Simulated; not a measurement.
# How FeS2 (Pyrite) absorbs and reflects light

Wanted: where FeS2 (Pyrite) starts to absorb, how strongly, and its refractive index.

Program: an electronic-structure code. Level of theory: DFT, PBE, plane-wave PAW, default files, scalar-relativistic, independent-particle optical response without local fields. Results are calculated unless marked as measured.

## 1. Set-up

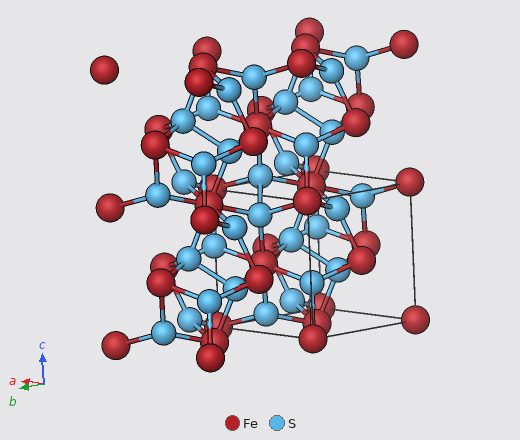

Start, viewed from a free direction; iron red, sulfur blue. 1×2×2 cells are drawn. Bonds to atoms that aren't drawn are left out. Some periodic images of atoms are drawn too.

## 2. Spectrum

The spectrum is a sum over vertical transitions between filled and empty bands at the fixed density, so many empty bands are needed.

input.yaml

```yaml
crystal:
  lattice:
    - [5.4166, 0.0, 0.0]
    - [0.0, 5.4166, 0.0]
    - [0.0, 0.0, 5.4166]
  atoms:
    - { symbol: Fe, position: [0.9994, 0.5013, 0.5038] }
    - { symbol: Fe, position: [0.5001, 0.502, 0.0011] }
    - { symbol: Fe, position: [0.4966, 0.0001, 0.5036] }
    - { symbol: Fe, position: [0.001, 0.002, 0.003] }
    - { symbol: S, position: [0.3857, 0.1161, 0.8842] }
    - { symbol: S, position: [0.1147, 0.8856, 0.3841] }
    - { symbol: S, position: [0.8854, 0.3818, 0.1149] }
    - { symbol: S, position: [0.6151, 0.6132, 0.6137] }
    - { symbol: S, position: [0.6153, 0.8865, 0.1141] }
    - { symbol: S, position: [0.8854, 0.1157, 0.6143] }
    - { symbol: S, position: [0.1149, 0.6114, 0.8846] }
    - { symbol: S, position: [0.3857, 0.3832, 0.384] }
kpoints:
  mp_grid: { grid: [4, 4, 4] }
scf:
  occupations: { method: fermi_dirac, width: 0.05 }
hamiltonian:
  xc: pbe
  pseudopotentials: { kind: paw }
output:
  optics:
    e_range: [0, 14]
    de: 0.05
    sigma: 0.1
    nscf_kmesh: { grid: [4, 4, 4] }
    bands: { spectra_wanted_up_to: 14 }
```

The run is started by

```sh
$ dft run input.yaml --threads 4 --pin off --max-ram 8192MiB --backend cpu --events-out ev --progress --plain --runs-dir out
```

Numbers of over 12 decimals in the logs are rounded to 6 here.

The program printed:

```text
Engine: dft, x86_64-unknown-linux-gnu
Pseudopotentials: kind: paw
Pseudopotential: Fe, paw, valence charge 16, recommended cutoff 420 eV (normal), Fe.paw
Pseudopotential: S, paw, valence charge 6, recommended cutoff 420 eV (normal), S.paw
Functional definition: PBE
  parameter kappa = 0.804
  parameter beta = 0.066725
  exchange = pbe_x(kappa = kappa, mu = beta*pi^2/3)
  correlation = pbe_c(beta = beta)
Crystal: 12 atoms, lattice volume = 158.921 Å³
Basis set: ecut = 420 eV, 3071 PW (Γ)
Bands: 68, of which v1, the nominal top of the filled ones, is band 56 counted from 1 (55 counted from 0)
Symmetry: 1 space group operations
Space group: P1 (ITA 1), of the structure as read, at distance tolerance 5.4e-5 Å
k-points: 36 of 64 (time reversal used)
Non-local potential: Fe, projectors of the file, l = 0: 3, l = 1: 2, l = 2: 3, l = 3: 1
Non-local potential: S, projectors of the file, l = 0: 2, l = 1: 2, l = 2: 2
PAW form: soft (Blöchl's): semilocal exchange-correlation on the pseudo side does not see the compensation charge
PAW one-centre angular grid: Fe, 590 points (default); XC on 64 Gauss nodes
PAW one-centre angular grid: S, 110 points (default); XC on 64 Gauss nodes
Initial density: superposition of atomic densities (neutral atoms: chi_scale 0, normalization atom), corrected by the library's trained network
Initial wavefunctions: pseudopotential atomic-orbital guess
Functional: x = pbe(κ = 0.804, μ = 0.219515), c = pbe(β = 0.066725)
SCF iter   1: F=—  HF=-25144.650902 eV  |F-HF|=—  |Δ(HF+E_count)|=         —  Δρ=3.95e-3  dr2=9.36e-3  ethr=1.77e-3  ⟨swp⟩=7.4  Hψ=9737  notcnv=0
preconditioner: auto → Resta (q_TF=auto, 2.574 Å⁻¹)  ε∞=13.2  [insulator: Δε(μ)=0.637 eV  Ē_g=7.535 eV  σ=0.050 eV  W_gap=0.99  n_scr=32 (ndim 8)  ℏωp=26.3 eV  f_vac=0.000  D(μ)=0.01/eV (n_scr^D=0)  ε∞_Penn≈13.2]
SCF iter   2: F=—  HF=-25144.645232 eV  |F-HF|=—  |Δ(HF+E_count)|=   5.67e-3  Δρ=2.10e-3  dr2=2.39e-3  ethr=8.36e-6  ⟨swp⟩=2.0  Hψ=4285  notcnv=0
SCF iter   3: F=—  HF=-25144.645991 eV  |F-HF|=—  |Δ(HF+E_count)|=   7.59e-4  Δρ=6.58e-4  dr2=5.41e-4  ethr=2.13e-6  ⟨swp⟩=2.0  Hψ=3609  notcnv=0
SCF iter   4: F=—  HF=-25144.646002 eV  |F-HF|=—  |Δ(HF+E_count)|=   1.14e-5  Δρ=2.07e-4  dr2=6.66e-5  ethr=4.83e-7  ⟨swp⟩=1.8  Hψ=2546  notcnv=0
SCF iter   5: F=—  HF=-25144.646020 eV  |F-HF|=—  |Δ(HF+E_count)|=   1.81e-5  Δρ=7.25e-5  dr2=9.01e-6  ethr=5.95e-8  ⟨swp⟩=1.5  Hψ=2481  notcnv=0
SCF iter   6: F=—  HF=-25144.646010 eV  |F-HF|=—  |Δ(HF+E_count)|=   1.04e-5  Δρ=1.56e-5  dr2=2.79e-7  ethr=8.05e-9  ⟨swp⟩=2.1  Hψ=3161  notcnv=0
SCF iter   7: F=—  HF=-25144.646010 eV  |F-HF|=—  |Δ(HF+E_count)|=   3.52e-8  Δρ=4.58e-6  dr2=2.10e-8  ethr=2.49e-10  ⟨swp⟩=2.7  Hψ=3701  notcnv=0
SCF iter   8: F=—  HF=-25144.646010 eV  |F-HF|=—  |Δ(HF+E_count)|=  5.06e-10  Δρ=1.14e-6  dr2=1.90e-9  ethr=1.87e-11  ⟨swp⟩=2.3  Hψ=3363  notcnv=0
SCF iter   9: F=—  HF=-25144.646010 eV  |F-HF|=—  |Δ(HF+E_count)|=  1.02e-10  Δρ=2.27e-7  dr2=3.90e-11  ethr=1.70e-12  ⟨swp⟩=2.0  Hψ=3446  notcnv=0
SCF iter  10: F=-25144.646010 eV  HF=-25144.646010 eV  |F-HF|=7.28e-12  |Δ(HF+E_count)|=  7.28e-12  Δρ=9.36e-8  dr2=9.56e-12  ethr=1.00e-12  ⟨swp⟩=6.6  Hψ=8195  notcnv=0
SCF 1 converged in 10 iterations: F = -25144.646010 eV  dr2 = 9.56e-12
  greatest PAW one-centre occupation: 1.000 electrons in one spin orbital (limit 2), on the Fe atom at site 0 (counted from 0), in its partial waves of l = 0
NSCF: frozen V_eff on 36 k-points
output.optics: what the bands over the 123 summed would add to eps1, eps2 and the energy-loss function is held between a lower and an upper bound (7 Lanczos steps). eps1, eps2 and their loss function (loss_summed_bands) are given on every row as the summed bands alone make them. Along an axis, on a row where the two bounds hold the loss function to about 1 % of the greater of itself and 0.5 % of |1/eps|, its cell (loss_completed) is given, with the completed eps1 and eps2 that it is formed of (a cell that is left empty reads nan in the table and null in the record). The two bounds hold it so along every axis on all 281 rows up to 14.000 eV. [rest of the remark cut]
SCF converged after 10 iterations
Free energy (F): -25144.646010 eV
Harris-Foulkes:  -25144.646010 eV  (|F-HF|=7.28e-12)
Internal energy: -25144.645707 eV  (E = F + TS)
E sigma→0 (E₀):  -25144.645859 eV
Entropy (-TS):   -0.000303 eV (-0.025 meV/atom)
Fermi energy:    13.133570 eV
--- Per-component energies (eV) ---
  E_band       = -926.928340
  E_kinetic    = 2291.654092
  E_local      = -11954.255488  (includes V_loc(G=0)·N_el)
  E_nonlocal   = 1083.292340
  E_hartree    = 5098.248262
  E_xc         = -1260.103397
  E_vxc        = -1323.692383  (∫ρ·V_xc dr)
  E_paw        = -10258.468279  (= ΣΔE_a)
  E_vpaw       = -1220.427172  (= ΣTr[D̂ρ^β])
  E_aug_tail   = 0.003444  (compensation charges beyond the density's cutoff)
  E_ewald      = -10145.016683
  E_smearing   = -0.000303  (= −TS)
  E_closure    = -0.000000  (closes the sum)
  Σ components = -25144.646010   (vs F -25144.646010, Δ=0.00e0)
--- Band table (eV; the first three rows and the last of 36) ---
  k-point 0: bands = [... 52 lower, 12.4207, 12.4228, 12.4235, 12.6872, 13.3517, 14.2842, 14.2857, 14.2886, ... 8 higher]
  k-point 1: bands = [... 52 lower, 12.4212, 12.5016, 12.5796, 12.7131, 13.8759, 14.1699, 14.3090, 14.4396, ... 8 higher]
  k-point 2: bands = [... 52 lower, 12.5810, 12.5935, 12.7135, 12.7194, 14.2549, 14.3179, 14.4370, 14.4951, ... 8 higher]
  k-point 35: bands = [... 52 lower, 12.3831, 12.3857, 12.3878, 12.3904, 14.1795, 14.1801, 14.1809, 14.1818, ... 8 higher]
```

It took 5.4 min on 4 threads of Intel Xeon 6975P-C (Granite Rapids), shared host; peak memory 3.3 GiB.

The column dr2 measures how far the density is from self-consistency, as an energy; F and HF (Harris–Foulkes) agree once it is small.

This run has no spin polarisation, although Fe can carry a moment.

Read-outs, printed or worked out from the files:

```
electronic dielectric constant ε∞, mean over x, y and z (by symmetry where fewer were run)                                                          : 20.60
absorption onset, first axis (α over 10⁴ cm⁻¹, or the direct gap if that lies higher)                                                               : 1.273 eV
main peak of Im epsilon, first axis                                                                                                                 : 2.000 eV
photocurrent from vertical transitions in a film 500 nm thick on a perfect mirror (two passes), AM1.5G, no front reflection, all carriers collected : 40.01 mA/cm²
least direct gap on the mesh                                                                                                                        : 0.6645 eV
bands summed                                                                                                                                        : 123
spectra valid up to                                                                                                                                 : 22.10 eV
program's estimate of the k-sum error in Im epsilon                                                                                                 : 0.09 %
electrons in the f-sum                                                                                                                              : 62.14
```

The Im ε, any direction has structure finer than the step of the table below, so its rows give means over 1 eV, whole bins alone (the curve runs from 0 to 14 eV). Peaks (eV: height): 2.0: 33.2.

The Im ε, any direction by photon energy; means over each step:

```tsv
photon energy (eV)	Im ε, any direction
1	0.756
2	24.9
3	18.9
4	14.1
5	9.74
6	7.63
7	7.85
8	5.01
9	6.97
10	6.61
11	4.80
12	3.37
13	2.62
```

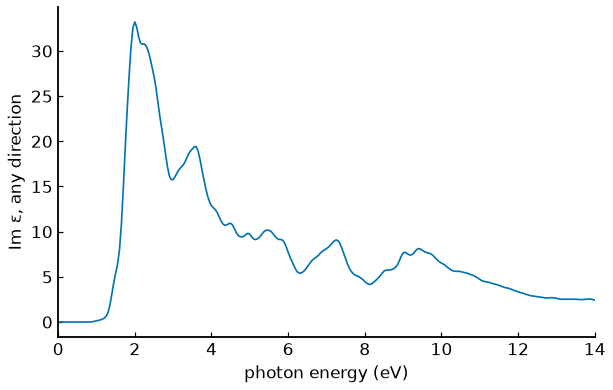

Im ε, any direction against photon energy.

The Re ε, any direction by photon energy:

```tsv
photon energy (eV)	Re ε, any direction
0	20.6
1	24.5
2	25.0
3	5.50
4	-0.865
5	0.591
6	-1.87
7	1.20
8	-0.566
9	1.46
10	-2.23
11	-2.72
12	-2.55
13	-1.96
14	-2.01
```

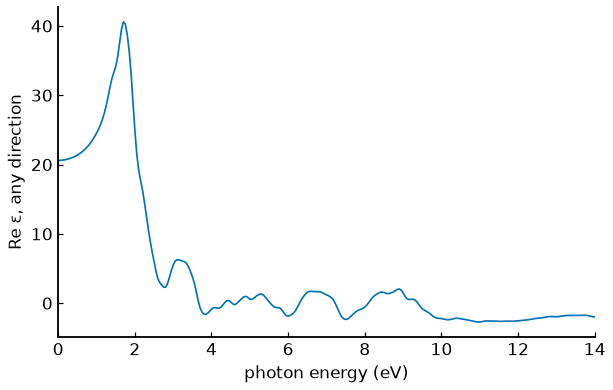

Re ε, any direction, plotted against photon energy.

Values under 1 per cm are given as 1. Absorption coefficient, any direction against photon energy:

```tsv
photon energy (eV)	absorption coefficient, any direction (1/cm)
0.00	1
1.00	1328
2.00	5.8e5
3.00	7.2e5
4.00	1.1e6
5.00	1.1e6
6.00	1.3e6
7.00	1.3e6
8.00	1.3e6
9.00	1.6e6
10.00	2.2e6
11.00	2.3e6
12.00	2.2e6
13.00	2.1e6
14.00	2.3e6
```

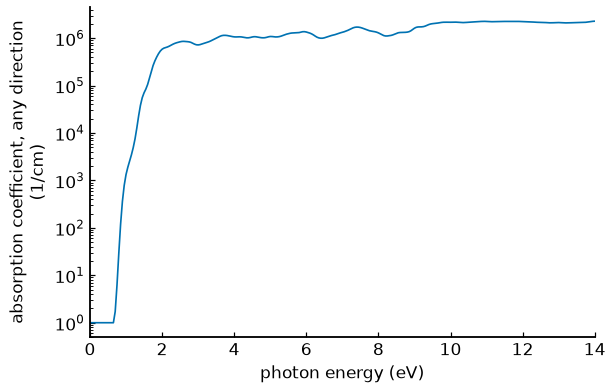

Absorption coefficient, any direction against photon energy.

Table of refractive index n and extinction k by photon energy:

```tsv
photon energy (eV)	n	k
0	4.54	0
1	4.95	0.0131
2	5.77	2.88
3	3.33	2.37
4	2.45	2.62
5	2.27	2.14
6	1.74	2.21
7	2.17	1.87
8	1.40	1.59
9	2.15	1.78
10	1.53	2.14
11	1.17	2.02
12	0.910	1.84
13	0.811	1.62
14	0.754	1.61
```

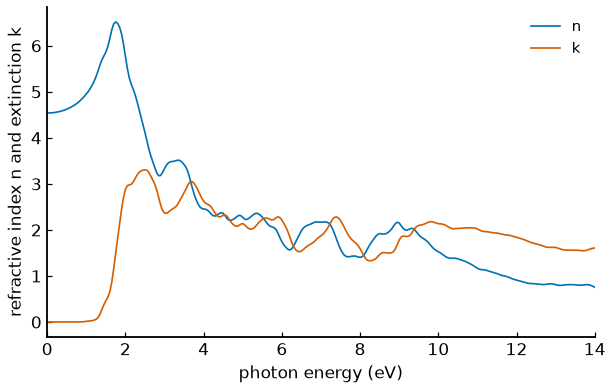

Refractive index n and extinction k against photon energy.

The loss function −Im 1/ε at q → 0, any direction has structure finer than the step of the table below, so its rows give means over 1 eV, whole bins alone (the curve runs from 0 to 14 eV). Peaks (eV: height): 6.3: 0.185, 8.1: 0.240, 13.7: 0.269.

The loss function −Im 1/ε at q → 0, any direction by energy loss; means over each step:

```tsv
energy loss (eV)	loss function −Im 1/ε at q → 0, any direction
1	7.5e-4
2	0.0186
3	0.0503
4	0.0739
5	0.102
6	0.135
7	0.124
8	0.192
9	0.140
10	0.138
11	0.162
12	0.192
13	0.248
```

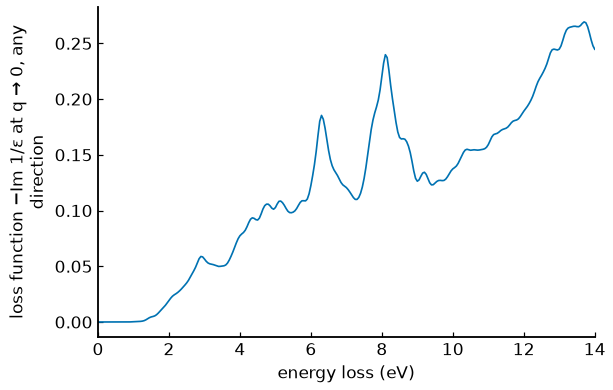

Loss function −Im 1/ε at q → 0, any direction against energy loss.

Optical constants at common wavelengths, from n + ik = √ε:

```tsv
wavelength (nm)	n	k	R (%)	1/α
1064	5.17	0.033	45.7	2.6 µm
633	5.99	2.729	57.5	18 nm
532	4.68	3.227	56.1	13 nm
405	3.42	2.366	45.6	14 nm
365	3.50	2.646	48.6	11 nm
248	2.27	2.137	40.5	9.2 nm
193	1.86	1.531	29.3	10 nm
```

Rows near the edge hang on the gap, which this functional as a rule makes too small, and phonon-assisted absorption is left out.

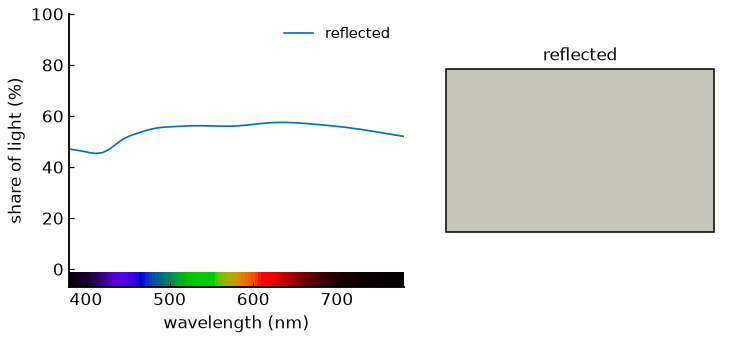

Light reflected across the visible range, with the colour that it makes of daylight (sRGB).

In reflection the computed colour is light grey: x = 0.319, y = 0.340, luminous reflectivity 56 %.

The f-sum over the summed bands holds 62.1 of the cell's 112 electrons outside the frozen cores. Up to 14 eV the strength has a mean oscillator energy of 4.6 eV, well above the main peak, so higher transitions carry much of it.

## 3. What came out

```yaml
electronic_dielectric_constant_eps_infinity_mean_over_x_y_and_z_by_symmetry_where_fewer_were_run_independent_particles: 20.6
absorption_onset_first_axis_alpha_over_1e4_cm_minus1_or_the_direct_gap_if_that_lies_higher: 1.27 eV
main_peak_of_im_epsilon_first_axis: 2.00 eV
photocurrent_from_vertical_transitions_in_a_film_500_nm_thick_on_a_perfect_mirror_two_passes_am1p5g_no_front_reflection_all_carriers_collected: 40.0 mA/cm²
```

At this level (PBE, independent particles) FeS2 has ε∞ = 20.6 and n = 4.78 at 1550 nm; absorption sets in near 1.3 eV, and Im ε peaks at 2.0 eV. The absorption coefficient passes 10⁴ cm⁻¹ only at 1.27 eV, 0.61 eV above the least direct gap: the lowest transitions are weak or forbidden for this polarisation, or few states take part. Distinct maxima of Im ε, read by a parabola through the highest points, lie at 2.00 eV (33), 3.58 eV (19), 7.26 eV (9.1) and 9.41 eV (8.1). The f-sum over the summed bands holds 62.1 of the cell's 112 electrons outside the frozen cores. Up to 14 eV the strength has a mean oscillator energy of 4.6 eV, well above the main peak, so higher transitions carry much of it. In reflection the computed colour is light grey: x = 0.319, y = 0.340, luminous reflectivity 56 %. Excitons and phonon-assisted transitions are missing, and so are local fields; PBE gaps are as a rule too small, which pulls the onset down and ε∞ up. In the base run ε includes the program's bounded estimate of what the bands above those summed add. The run has no spin polarisation; magnetic order or correlation, untested here, could change the spectrum.

[Logs are printed without paths, hosts, clocks, repeated set-up lines and the standing remarks that a program may print on its own settings, such as how far it seeks lower states.]

[Hosts, paths, dates, database ids (printed as entryN), source tags and the programs' standing remarks are cut or masked in the printed files.]
